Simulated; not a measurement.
# KBr (Pm-3m): from the cell to its phonons, part 3 of 3

Wanted: phonon frequencies of KBr (Pm-3m) and what follows from them.

DFT LDA, scalar-relativistic, plane waves, PAW; PAW set soft_1.

So far, highest frequency on the path or at a solved wavevector (cm⁻¹): step 6 (the dispersion) 163. The relaxed cell has a = 3.828 Å (conventional setting).

## (7) Finite displacements in a supercell

Finite displacements in a 2×2×2 supercell give force constants from forces alone. They are exact at the wavevectors that the supercell holds, where they check the linear-response result.

Contents of input.yaml:

```yaml
crystal:
  lattice:
    - [3.8284122424, 0.0, 0.0]
    - [0.0, 3.8284122424, 0.0]
    - [0.0, 0.0, 3.8284122424]
  atoms:
    - { symbol: K, position: [0.0, 0.0, 0.0] }
    - { symbol: Br, position: [0.5, 0.5, 0.5] }
kpoints:
  mp_grid: { grid: [8, 8, 8] }
hamiltonian:
  xc: lda
  pseudopotentials: { kind: paw, paw: { folder: soft_1 }, xc_functional: pbe }
scf:
  occupations: { method: fixed }
output:
  eigenvalues: true
phonons:
  method: fd
  supercell: [2, 2, 2]
  temperatures: { t_max: 1000, t_step: 50 }
  qpath:
    path:
      - [[0.0, 0.0, 0.0], [0.0, 0.5, 0.0], [0.5, 0.5, 0.0], [0.0, 0.0, 0.0], [0.5, 0.5, 0.5], [0.0, 0.5, 0.0]]
      - [[0.5, 0.5, 0.5], [0.5, 0.5, 0.0]]
    npoints: 10
  non_analytic_term:
    high_frequency_dielectric_tensor: [[3.1298, 0.0, 0.0], [0.0, 3.1298, 0.0], [0.0, 0.0, 3.1298]]
    born_effective_charges:
      - { species: K, tensor: [[1.1924, 0.0, 0.0], [0.0, 1.1924, 0.0], [0.0, 0.0, 1.1924]] }
      - { species: Br, tensor: [[-1.1924, 0.0, 0.0], [0.0, -1.1924, 0.0], [0.0, 0.0, -1.1924]] }
    source: "zone-centre run at this cell"
```

Run with:

```
> dft run input.yaml --threads 4 --pin off --max-ram 10240MiB --backend cpu --events-out ev --progress --plain --runs-dir out
```

Numbers of over 12 decimals in the logs are rounded to 6 here.

The log of the run:

```text
[...]
Crystal: 16 atoms, lattice volume = 448.896 Å³
Basis set: ecut = 420 eV, 8733 PW (Γ)
Bands: 80, of which v1, the nominal top of the filled ones, is band 64 counted from 1 (63 counted from 0)
Symmetry: 384 space group operations
k-points: 10 of 64
[...]
SCF iter   1: F=—  HF=-33548.725918 eV  |F-HF|=—  |Δ(HF+E_count)|=         —  Δρ=1.62e-8  dr2=7.48e-13  ethr=1.00e-12  ⟨swp⟩=3.0  Hψ=2021  notcnv=0
[...]
SCF iter   2: F=-33548.725918 eV  HF=-33548.725918 eV  |F-HF|=7.28e-12  |Δ(HF+E_count)|=  1.46e-11  Δρ=6.34e-9  dr2=8.26e-14  ethr=1.00e-12  ⟨swp⟩=3.0  Hψ=1703  notcnv=0
SCF 1 converged in 2 iterations: F = -33548.725918 eV  dr2 = 8.26e-14
[...]
Symmetry: 6 space group operations
k-points: 13 of 64 (time reversal used)
[...]
SCF iter   6: F=-33548.725913 eV  HF=-33548.725913 eV  |F-HF|=0.00e0  |Δ(HF+E_count)|=    0.00e0  Δρ=3.15e-8  dr2=4.19e-12  ethr=1.00e-12  ⟨swp⟩=4.2  Hψ=4449  notcnv=0
SCF 2 converged in 6 iterations: F = -33548.725913 eV  dr2 = 4.19e-12
[...]
SCF iter   6: F=-33548.725912 eV  HF=-33548.725912 eV  |F-HF|=0.00e0  |Δ(HF+E_count)|=  7.28e-12  Δρ=1.91e-8  dr2=1.76e-12  ethr=1.00e-12  ⟨swp⟩=5.0  Hψ=4292  notcnv=0
SCF 3 converged in 6 iterations: F = -33548.725912 eV  dr2 = 1.76e-12
SCF converged after 2 iterations
Free energy (F): -33548.725918 eV
[...]
Internal energy: -33548.725918 eV  (E = F + TS)
E sigma→0 (E₀):  -33548.725918 eV
Fermi energy:    3.460580 eV
[...]
--- Band table (eV; the first three rows and the last of 10) ---
  k-point 0: bands = [... 60 lower, 3.1379, 3.4606, 3.4606, 3.4606, 7.4900, 8.3509, 8.3509, 8.3509, ... 12 higher]
  k-point 1: bands = [... 60 lower, 3.1627, 3.1627, 3.4058, 3.4058, 7.9344, 8.6280, 8.6670, 8.6670, ... 12 higher]
  k-point 2: bands = [... 60 lower, 3.2802, 3.2802, 3.2802, 3.2802, 8.8049, 8.8049, 9.3149, 9.3149, ... 12 higher]
  k-point 9: bands = [... 60 lower, 2.2465, 2.2465, 2.2465, 2.2465, 10.6175, 10.6175, 10.6175, 10.6175, ... 12 higher]
--- Phonons: 2 displaced members + reference (amplitude 0.0025 Å, Σ member SCF iterations 12) ---
  symmetry images taken by strict's conditions (phonons.symmetry_images: auto; settled by no image being taken that strict refuses)
  ASR residual: 4.059e-4 → 0.000e0 eV/Å²; symmetrization residual: 1.237e-5 eV/Å²
  largest component of a force at the reference: 7.2e-29 eV/Å
  ASR residual per site (eV/Å²): 1.62e-4 4.06e-4
  Γ frequencies (cm⁻¹): 0.00 0.00 0.00 106.06 106.06 106.06
[...]
```

Elapsed: 17 s, on 4 threads of Arm Neoverse V2, shared host; peak memory 1.1 GiB.

Numbers from this step:

```
atoms in the supercell               : 16
sum-rule residual before enforcement : 4.06e-4 eV/Å²
```

Interpolated from a 2×2×2 supercell, rough between the solved points, with the LO-TO term (at Γ the limit along the path; where Γ stands inside the path, tables give the limit on arrival). Phonon branches along the path, in cm⁻¹:

| point | branch 1 | branch 2 | branch 3 | branch 4 | branch 5 | branch 6 |
| --- | --- | --- | --- | --- | --- | --- |
| Γ | 0 | 0 | 0 | 106 | 106 | 163 |
| X | 58 | 58 | 81 | 81 | 111 | 157 |
| M | 49 | 76 | 86 | 86 | 130 | 130 |
| Γ | 0 | 0 | 0 | 106 | 106 | 163 |
| R | 97 | 97 | 97 | 118 | 118 | 118 |
| X | 58 | 58 | 81 | 81 | 111 | 157 |
| jump to R | 97 | 97 | 97 | 118 | 118 | 118 |
| M | 49 | 76 | 86 | 86 | 130 | 130 |

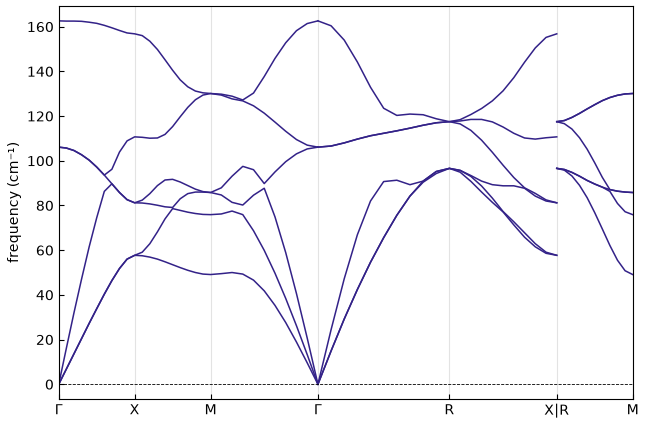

Phonon branches along the path.

Tetrahedra on a 16×16×16 mesh, mean over bins of 2 cm-1. Interpolated from a 2×2×2 supercell, rough between the solved points. The phonon density of states by wavenumber; read off at these points:

| wavenumber (cm⁻¹) | phonon density of states (1/cm⁻¹/cell) |
| --- | --- |
| 10.0 | 5.9e-4 |
| 20.0 | 0.00298 |
| 30.0 | 0.00749 |
| 40.0 | 0.0155 |
| 50.0 | 0.0428 |
| 53.0 | 0.0549 |
| 60.0 | 0.0443 |
| 70.0 | 0.0390 |
| 80.0 | 0.0669 |
| 90.0 | 0.142 |
| 100.0 | 0.0433 |
| 110.0 | 0.0533 |
| 120.0 | 0.0595 |
| 130.0 | 0.0519 |
| 140.0 | 0.0223 |
| 150.0 | 0.0186 |
| 160.0 | 0.00775 |

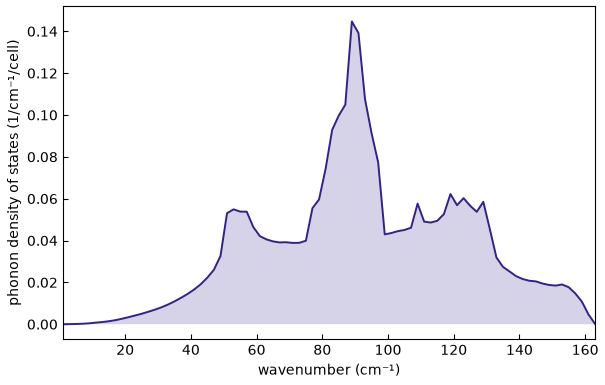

Phonon density of states against wavenumber.

At Γ the two methods differ by at most 0.0 cm⁻¹.

## (8) Results

```
space group after relaxation (within 0.01 Å)            : Pm-3m
volume per atom                                         : 28.1 Å³
gap on the k-mesh                                       : 4.03 eV
highest optical mode at the zone centre (no LO-TO term) : 106 cm⁻¹
top of the zone-centre spectrum with the field          : 163 cm⁻¹
lowest optical zone-centre mode                         : 106 cm⁻¹
mean high-frequency dielectric constant                 : 3.13
mean static dielectric constant                         : 7.35
largest Born charge (third of the trace)                : 1.19 e
lowest mode on the q mesh (acoustic modes at Γ apart)   : 34.1 cm⁻¹
highest frequency on the path or at a solved wavevector : 163 cm⁻¹
zero-point energy per atom                              : 17.4 meV
heat capacity at 300 K                                  : 24.5 J/(mol atoms K)
vibrational entropy at 300 K                            : 46.5 J/(mol atoms K)
Debye temperature (second moment)                       : 182 K
imaginary modes on the 4×4×4 q mesh                     : none
```

In words: The structure is a minimum as far as tested: no mode is imaginary at the 10 irreducible wavevectors of the 4×4×4 mesh, and the softest away from the acoustic zeros lies at 34 cm⁻¹. Without the field, the optical modes at Γ form one degenerate level at 106 cm⁻¹. The highest mode in this list at Γ, 106.1 cm⁻¹, has its largest share on K (67 % of the kinetic energy). With the macroscopic field of the longitudinal modes the top of the zone-centre spectrum lies at 163 cm⁻¹, against 106 cm⁻¹ without it. Lattice motion raises the mean dielectric constant from 3.130 to 7.352. The strongest infrared line is at 106 cm⁻¹. Finite displacements and linear response differ by 0.0 cm⁻¹ in the highest zone-centre mode. The PAW files were made for PBE and serve the other functionals too. These are harmonic frequencies at zero temperature: anharmonic shifts, linewidths and thermal expansion are left out.

[Logs are printed without paths, hosts, clocks, repeated set-up lines and the standing remarks that a program may print on its own settings, such as how far it seeks lower states.]

[Hosts, paths, dates, database ids (printed as entryN), source tags and the programs' standing remarks are cut or masked in the printed files.]
